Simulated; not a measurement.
# SiC (F-43m): Ge_Si, q = 0

Wanted: the geometry of Ge_Si at charge 0 in SiC (F-43m), and the states that it brings. We take a cell of 54 host atoms with 1 Si taken out and 1 Ge put in.

Main program and level: unnamed code; plane-wave PAW DFT, PBE; relaxation and single points of a defect supercell.

### 1. Starting point

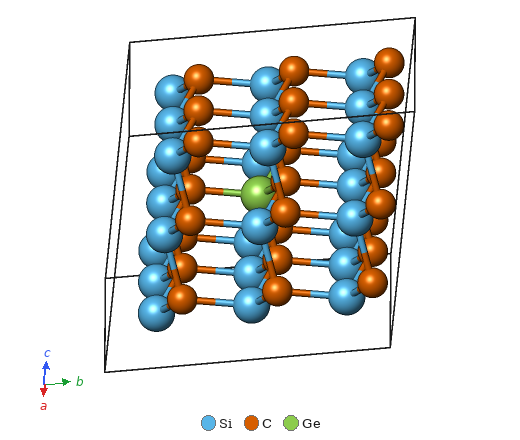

Start, viewed slightly off an axis; silicon blue, carbon orange, germanium green.

The cell holds 54 atoms: 26 Si, 27 C and 1 Ge. Its edges and angles: a = 9.290 Å, b = 9.290 Å, c = 9.290 Å, α = 60.0°, β = 60.0°, γ = 60.0°. It derives from SiC (space group F-43m). Nearest the centre at fractional (0.333, 0.667, 0.667): Ge35 at 0.00 Å, C18 at 1.90 Å, C36 at 1.90 Å, C30 at 1.90 Å, C34 at 1.90 Å, Si25 at 3.10 Å, Si47 at 3.10 Å, Si53 at 3.10 Å.

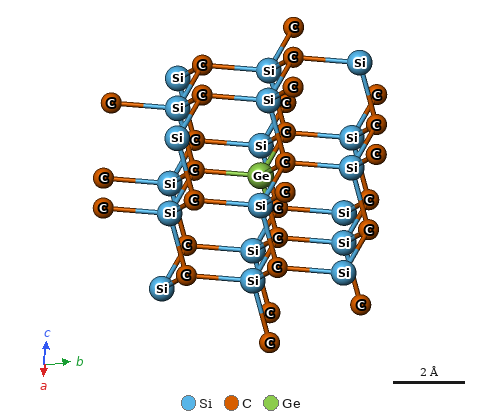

The atoms within 5 Å of the centre.

As a file:

```xyz
54
Lattice="0.0000 6.5691 6.5691 6.5691 0.0000 6.5691 6.5691 6.5691 0.0000" Properties=species:S:1:pos:R:3 pbc="T T T"
Si    0.0000    0.0000    0.0000
C     1.0948    1.0948    1.0948
Si    2.1897    2.1897    0.0000
C     3.2845    3.2845    1.0948
Si    4.3794    4.3794    0.0000
C     5.4742    5.4742    1.0948
Si    2.1897    0.0000    2.1897
C     3.2845    1.0948    3.2845
Si    4.3794    2.1897    2.1897
C     5.4742    3.2845    3.2845
Si    6.5691    4.3794    2.1897
C     7.6639    5.4742    3.2845
Si    4.3794    0.0000    4.3794
C     5.4742    1.0948    5.4742
Si    6.5691    2.1897    4.3794
C     7.6639    3.2845    5.4742
Si    8.7588    4.3794    4.3794
C     9.8536    5.4742    5.4742
Si    0.0000    2.1897    2.1897
C     1.0948    3.2845    3.2845
Si    2.1897    4.3794    2.1897
C     3.2845    5.4742    3.2845
Si    4.3794    6.5691    2.1897
C     5.4742    7.6639    3.2845
Si    2.1897    2.1897    4.3794
C     3.2845    3.2845    5.4742
Si    4.3794    4.3794    4.3794
C     5.4742    5.4742    5.4742
Si    6.5691    6.5691    4.3794
C     7.6639    7.6639    5.4742
Si    4.3794    2.1897    6.5691
C     5.4742    3.2845    7.6639
Si    6.5691    4.3794    6.5691
C     7.6639    5.4742    7.6639
Ge    8.7588    6.5691    6.5691
C     9.8536    7.6639    7.6639
Si    0.0000    4.3794    4.3794
C     1.0948    5.4742    5.4742
Si    2.1897    6.5691    4.3794
C     3.2845    7.6639    5.4742
Si    4.3794    8.7588    4.3794
C     5.4742    9.8536    5.4742
Si    2.1897    4.3794    6.5691
C     3.2845    5.4742    7.6639
Si    4.3794    6.5691    6.5691
C     5.4742    7.6639    7.6639
Si    6.5691    8.7588    6.5691
C     7.6639    9.8536    7.6639
Si    4.3794    4.3794    8.7588
C     5.4742    5.4742    9.8536
Si    6.5691    6.5691    8.7588
C     7.6639    7.6639    9.8536
Si    8.7588    8.7588    8.7588
C     9.8536    9.8536    9.8536
```

The host's dielectric constants go in as inputs: 7.06 for the electrons alone, 10.43 with the ions, computed on the host (DFPT, PBEsol, on the r2SCAN cell), and a cell off the functional's own equilibrium shifts the ionic part.

The cell's shortest repeat is 9.3 Å.

### 2. Relaxing the atoms, PBE

Each atom starts 0.05 Å or so off its site in a random direction: a symmetric start keeps its symmetry, and would miss off-centre moves and Jahn–Teller distortions. Forces are taken at the zone centre alone.

q0.relax_smeared/input.yaml reads:

```yaml
crystal:
  lattice:
    - [0.0, 2.18969493, 2.18969493]
    - [2.18969493, 0.0, 2.18969493]
    - [2.18969493, 2.18969493, 0.0]
  atoms:
    - { symbol: Si, position: [0.0, 0.0, 0.0] }
    - { symbol: C, position: [0.25, 0.25, 0.25] }
  supercell: [3, 3, 3]
  defects: [{ substitution: { at: 34, symbol: Ge } }]
basis:
  ecutwfc: 420
  xc_grid: 2
hamiltonian:
  xc: pbe
  pseudopotentials: { kind: paw, paw: { folder: soft_1 } }
kpoints:
  mp_grid: { grid: [1, 1, 1] }
scf:
  occupations: { method: fermi_dirac, width: 0.01 }
  max_iter: 60
output:
  forces: true
  charged_corrections: { epsilon: 7.06, static_epsilon: 10.43 }
relax:
  f_tol: 0.01
  max_steps: 80
  random_displacement: { amplitude: 0.05, seed: 5044 }
checkpoint:
  write: "../q0.relax_smeared.run"
  compress: false
  write_wavefunctions: true
  write_every: 100000
```

Command:

```sh
$ dft run input.yaml --threads 4 --pin off --max-ram 7536MiB --backend cpu --events-out ev --progress --plain --runs-dir out
```

Numbers of over 12 decimals in the logs are rounded to 6 here.

Log:

```text
[... repeated set-up lines and file paths are left out, and long positions are rounded to six places ...]
Engine: dft, aarch64-unknown-linux-gnu
Pseudopotentials: kind: paw
Pseudopotential: Si, paw, valence charge 4, recommended cutoff 420 eV (normal), soft_1/Si.paw
Pseudopotential: C, paw, valence charge 4, recommended cutoff 420 eV (normal), soft_1/C.paw
Pseudopotential: Ge, paw, valence charge 14, recommended cutoff 420 eV (normal), soft_1/Ge.paw
Functional definition: PBE
  parameter kappa = 0.804
  parameter beta = 0.066725
  exchange = pbe_x(kappa = kappa, mu = beta*pi^2/3)
  correlation = pbe_c(beta = beta)
Crystal: 54 atoms, lattice volume = 566.950 Å³
Basis set: ecut = 420 eV, 11017 PW (Γ), exchange–correlation on 128×128×128 points (8 copies of the dense FFT grid, shifted against one another)
Bands: 167, of which v1, the nominal top of the filled ones, is band 113 counted from 1 (112 counted from 0)
Symmetry: 1 space group operations
k-points: 1
Non-local potential: Si, projectors of the file, l = 0: 2, l = 1: 2, l = 2: 1
Non-local potential: C, projectors of the file, l = 0: 2, l = 1: 2, l = 2: 1
Non-local potential: Ge, projectors of the file, l = 0: 2, l = 1: 2, l = 2: 3, l = 3: 1
PAW form: soft (Blöchl's): semilocal exchange-correlation on the pseudo side does not see the compensation charge
PAW one-centre angular grid: Si, 110 points (default); XC on 64 Gauss nodes
PAW one-centre angular grid: C, 110 points (default); XC on 64 Gauss nodes
PAW one-centre angular grid: Ge, 590 points (default); XC on 64 Gauss nodes
Initial density: superposition of atomic densities (chi_scale 0.1, normalization cell, long waves kept (reshape's long-wave potential 0.03 eV rms))
Initial wavefunctions: pseudopotential atomic-orbital guess
Functional: x = pbe(κ = 0.804, μ = 0.219515), c = pbe(β = 0.066725)
SCF iter   1: F=—  HF=-27641.044445 eV  |F-HF|=—  |Δ(HF+E_count)|=         —  Δρ=1.44e-1  dr2=1.45e2  ethr=3.10e-3  ⟨swp⟩=6.0  Hψ=716  notcnv=0  defer=25
preconditioner: auto → Resta (q_TF=auto, 2.341 Å⁻¹)  ε∞=4.2  [insulator: Δε(μ)=4.287 eV  Ē_g=13.176 eV  σ=0.010 eV  W_gap=1.00  n_scr=112 (ndim 8)  ℏωp=23.4 eV  f_vac=0.000  D(μ)=0.00/eV (n_scr^D=0)  ε∞_Penn≈4.2]
SCF iter   2: F=—  HF=-27598.413776 eV  |F-HF|=—  |Δ(HF+E_count)|=    4.26e1  Δρ=4.96e-2  dr2=1.30e1  ethr=3.10e-3  ⟨swp⟩=4.0  Hψ=407  notcnv=0  defer=48
SCF iter   3: F=—  HF=-27595.621283 eV  |F-HF|=—  |Δ(HF+E_count)|=    2.79e0  Δρ=1.97e-2  dr2=1.50e0  ethr=3.10e-3  ⟨swp⟩=3.0  Hψ=298  notcnv=0  defer=48
SCF iter   4: F=—  HF=-27595.593673 eV  |F-HF|=—  |Δ(HF+E_count)|=   2.76e-2  Δρ=1.93e-3  dr2=1.80e-2  ethr=6.63e-4  ⟨swp⟩=3.0  Hψ=238  notcnv=0  defer=48
SCF iter   5: F=—  HF=-27595.601538 eV  |F-HF|=—  |Δ(HF+E_count)|=   7.86e-3  Δρ=9.26e-4  dr2=3.41e-3  ethr=7.98e-6  ⟨swp⟩=3.0  Hψ=244  notcnv=0  defer=48
SCF iter   6: F=—  HF=-27595.603434 eV  |F-HF|=—  |Δ(HF+E_count)|=   1.90e-3  Δρ=2.91e-4  dr2=3.61e-4  ethr=1.51e-6  ⟨swp⟩=2.0  Hψ=238  notcnv=0  defer=48
SCF iter   7: F=—  HF=-27595.604103 eV  |F-HF|=—  |Δ(HF+E_count)|=   6.69e-4  Δρ=7.49e-5  dr2=2.37e-5  ethr=1.60e-7  ⟨swp⟩=2.0  Hψ=280  notcnv=0  defer=48
SCF iter   8: F=-27595.604113 eV  HF=-27595.604112 eV  |F-HF|=5.63e-7  |Δ(HF+E_count)|=   9.05e-6  Δρ=1.35e-5  dr2=6.71e-7  ethr=1.11e-9  ⟨swp⟩=5.0  Hψ=591  notcnv=0
SCF 1 converged in 8 iterations: F = -27595.604113 eV  dr2 = 6.71e-7
  greatest PAW one-centre occupation: 0.998 electrons in one spin orbital (limit 2), on the Ge atom at site 34 (counted from 0), in its partial waves of l = 2
relax step   1: F+E_penalty+E_count = -27595.60411252 eV  Δ(F+E_penalty+E_count) = +0.000e0 eV  max|allowed force component| = 2.359e0 eV/Å  Δτ_max = 0.0000 Å  (8 SCF iters, dr2 threshold 2.50e-6 eV, accepted)
[... the SCF cycles and remarks between the steps are left out from here to the last step ...]
relax step   2: F+E_penalty+E_count = -27597.06723789 eV  Δ(F+E_penalty+E_count) = -1.463e0 eV  max|allowed force component| = 9.876e-1 eV/Å  Δτ_max = 0.0693 Å  (5 SCF iters, dr2 threshold 1.00e-4 eV, accepted)
relax step   3: F+E_penalty+E_count = -27597.61475629 eV  Δ(F+E_penalty+E_count) = -5.475e-1 eV  max|allowed force component| = 4.874e-2 eV/Å  Δτ_max = 0.0468 Å  (5 SCF iters, dr2 threshold 6.10e-5 eV, accepted)
relax step   4: F+E_penalty+E_count = -27597.61476883 eV  Δ(F+E_penalty+E_count) = -1.254e-5 eV  max|allowed force component| = 4.952e-2 eV/Å  Δτ_max = 0.0000 Å  (4 SCF iters, accepted)
relax step   5: F+E_penalty+E_count = -27597.61556008 eV  Δ(F+E_penalty+E_count) = -7.913e-4 eV  max|allowed force component| = 8.377e-4 eV/Å  Δτ_max = 0.0031 Å  (5 SCF iters, dr2 threshold 1.53e-7 eV, accepted)
iter 1 solved again at ethr=1.95e-11 eV; its pass at ethr=3.10e-3 eV (dr2=4.41e-8 eV) is discarded
SCF iter   1: F=—  HF=-27597.615549 eV  |F-HF|=—  |Δ(HF+E_count)|=         —  Δρ=2.70e-6  dr2=4.33e-8  ethr=1.95e-11  ⟨swp⟩=2.0  Hψ=575  notcnv=0  defer=48
SCF iter   2: F=-27597.615560 eV  HF=-27597.615560 eV  |F-HF|=5.20e-10  |Δ(HF+E_count)|=   1.16e-5  Δρ=1.64e-6  dr2=1.53e-8  ethr=1.92e-11  ⟨swp⟩=5.0  Hψ=586  notcnv=0
SCF 6 converged in 2 iterations: F = -27597.615560 eV  dr2 = 1.53e-8
relax step   6: F+E_penalty+E_count = -27597.61556011 eV  Δ(F+E_penalty+E_count) = -2.760e-8 eV  max|allowed force component| = 8.583e-4 eV/Å  Δτ_max = 0.0000 Å  (2 SCF iters, accepted)
NSCF: frozen V_eff on 1 k-points
the band table was solved once a step of the walk had ended and its energy, with any forces and stress, was formed, with the checks that follow a solve (930 applications of the Hamiltonian). They found nothing against the state; [...]
SCF converged after 2 iterations
Free energy (F): -27597.615560 eV
Harris-Foulkes:  -27597.615560 eV  (|F-HF|=5.20e-10)
Internal energy: -27597.615560 eV  (E = F + TS)
E sigma→0 (E₀):  -27597.615560 eV
Fermi energy:    10.834931 eV
--- Per-component energies (eV) ---
  E_band       = 663.526775
  E_kinetic    = 3684.400369
  E_local      = -5360.724979  (includes V_loc(G=0)·N_el)
  E_nonlocal   = 1401.736175
  E_hartree    = 2219.542249
  E_xc         = -2862.019898
  E_vxc        = -2944.773939  (∫ρ·V_xc dr)
  E_paw        = -18024.922981  (= ΣΔE_a)
  E_vpaw       = -556.196527  (= ΣTr[D̂ρ^β])
  E_aug_tail   = 0.001370  (compensation charges beyond the density's cutoff)
  E_ewald      = -8655.627865
  E_smearing   = -0.000000  (= −TS)
  E_closure    = 0.000000  (closes the sum)
  Σ components = -27597.615560   (vs F -27597.615560, Δ=0.00e0)
--- Forces (eV/Å), atoms counted from 1 ---
  atom   1  Si     0.00038973    -0.00013670    -0.00001500
  atom   2  C     -0.00011428     0.00011923     0.00038002
  [... 15 atoms left out ...]
  atom  18  C      0.00013236    -0.00008238     0.00011719
  [... 4 atoms left out ...]
  atom  23  Si    -0.00002766    -0.00008338     0.00005508
  [... 1 atom left out ...]
  atom  25  Si     0.00043378     0.00028103    -0.00006251
  [... 4 atoms left out ...]
  atom  30  C      0.00000291    -0.00042868     0.00005083
  atom  31  Si    -0.00000070     0.00024128    -0.00009381
  [... 2 atoms left out ...]
  atom  34  C     -0.00085818    -0.00044376     0.00028897
  atom  35  Ge     0.00066936     0.00070665    -0.00032314
  atom  36  C     -0.00043581    -0.00035366    -0.00014705
  [... 10 atoms left out ...]
  atom  47  Si    -0.00022549    -0.00018363     0.00020845
  [... 5 atoms left out ...]
  atom  53  Si    -0.00005269     0.00017734     0.00005966
  [... 1 atom left out ...]
  max |Σ_I F_I| component: 1.25e-5 eV/Å
--- Band table (eV) ---
  k-point 0: bands = ["-14.3560", "-14.3560", "-14.3560", "-14.2961", [... 159 left out ...] "17.2160", "17.2161", "18.2043", "18.5928"]
--- Relaxed structure (6 steps of the walk, 6 accepted, 0 SCFs on fresh bases) ---
  F+E_penalty+E_count = -27597.61556011 eV   max|allowed force component| = 8.583e-4 eV/Å
  atoms:
    - { symbol: Si, position: [-0.000489, 0.000376, 0.000214] }
    - { symbol: C, position: [0.082872, 0.083714, 0.083556] }
    [... 15 atoms left out ...]
    - { symbol: C, position: [0.073819, 0.753398, 0.753242] }
    [... 4 atoms left out ...]
    - { symbol: Si, position: [0.333083, 0.001372, 0.667173] }
    [... 1 atom left out ...]
    - { symbol: Si, position: [0.333091, 0.332231, 0.001205] }
    [... 4 atoms left out ...]
    - { symbol: C, position: [0.419160, 0.408063, 0.753240] }
    - { symbol: Si, position: [0.333083, 0.667334, 0.001212] }
    [... 2 atoms left out ...]
    - { symbol: C, position: [0.419152, 0.753406, 0.407910] }
    - { symbol: Ge, position: [0.332823, 0.667069, 0.666904] }
    - { symbol: C, position: [0.419152, 0.753405, 0.753246] }
    [... 10 atoms left out ...]
    - { symbol: Si, position: [0.667126, 0.332235, 0.667173] }
    [... 5 atoms left out ...]
    - { symbol: Si, position: [0.667119, 0.667340, 0.667175] }
    [... 1 atom left out ...]
```

Run time: 12 s. Hardware: 4 threads of Arm Neoverse V2, shared host; peak memory 0.68 GiB; 42 s of CPU time.

The steps of the relaxation:

| step | energy less that of the first step (eV) | largest force component (eV/Å) |
| --- | --- | --- |
| 1 | 0.0000 | 2.3587 |
| 2 | -1.4631 | 0.9876 |
| 3 | -2.0106 | 0.0487 |
| 4 | -2.0107 | 0.0495 |
| 5 | -2.0114 | 0.0008 |
| 6 | -2.0114 | 0.0009 |

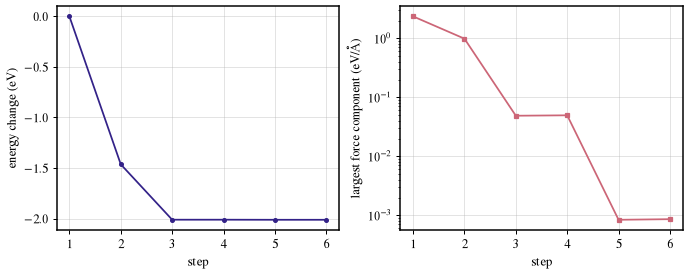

Energy and largest force along the relaxation.

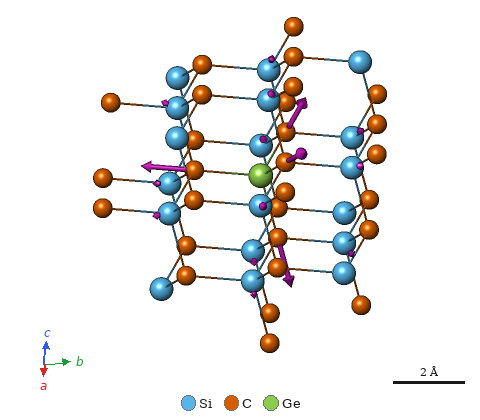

Displacements in the relaxation from the typed sites near the centre, exaggerated, the mean shift taken out; the longest in the cell stands for 0.07 Å.

The atoms that moved most (Å, from the sites as typed, ahead of the random displacement, the mean shift of all atoms taken out):

| atom | dx | dy | dz | length |
| --- | --- | --- | --- | --- |
| C36 | 0.039 | 0.039 | 0.039 | 0.068 |
| C30 | -0.039 | 0.039 | -0.039 | 0.068 |
| C18 | 0.039 | -0.039 | -0.039 | 0.068 |
| C34 | -0.039 | -0.039 | 0.039 | 0.068 |
| Si21 | -0.004 | -0.008 | 0.008 | 0.012 |
| Si25 | -0.004 | 0.008 | -0.008 | 0.012 |
| Si47 | -0.008 | 0.008 | -0.003 | 0.012 |
| Si17 | 0.004 | -0.008 | -0.008 | 0.012 |

The largest force component ends at 0.0009 eV/Å, within the tolerance of 0.01 eV/Å. The energy fell by 2.01 eV, counted from the randomly displaced start.

Neighbours of Ge35 at the end:

| atom | distance (Å) |
| --- | --- |
| C34 | 1.965 |
| C18 | 1.965 |
| C30 | 1.965 |
| C36 | 1.965 |
| Si33 | 3.108 |
| Si51 | 3.108 |
| Si5 | 3.108 |
| Si53 | 3.108 |
| Si29 | 3.108 |
| Si23 | 3.108 |
| Si47 | 3.108 |
| Si13 | 3.108 |
| Si25 | 3.108 |
| Si17 | 3.108 |
| Si21 | 3.108 |
| Si31 | 3.108 |

(Part 1 of 2 ends here.)

[Logs are printed without paths, hosts, clocks, repeated set-up lines and the standing remarks that a program may print on its own settings, such as how far it seeks lower states.]

[Hosts, paths, dates, database ids (printed as entryN), source tags and the programs' standing remarks are cut or masked in the printed files.]

[A defect's name tells the site on which it was built; relaxed atoms can leave that site.]

[For some hosts the program warned that the k-mesh of the response run may be too coarse for force constants and the static dielectric constant; such warnings are not shown here.]
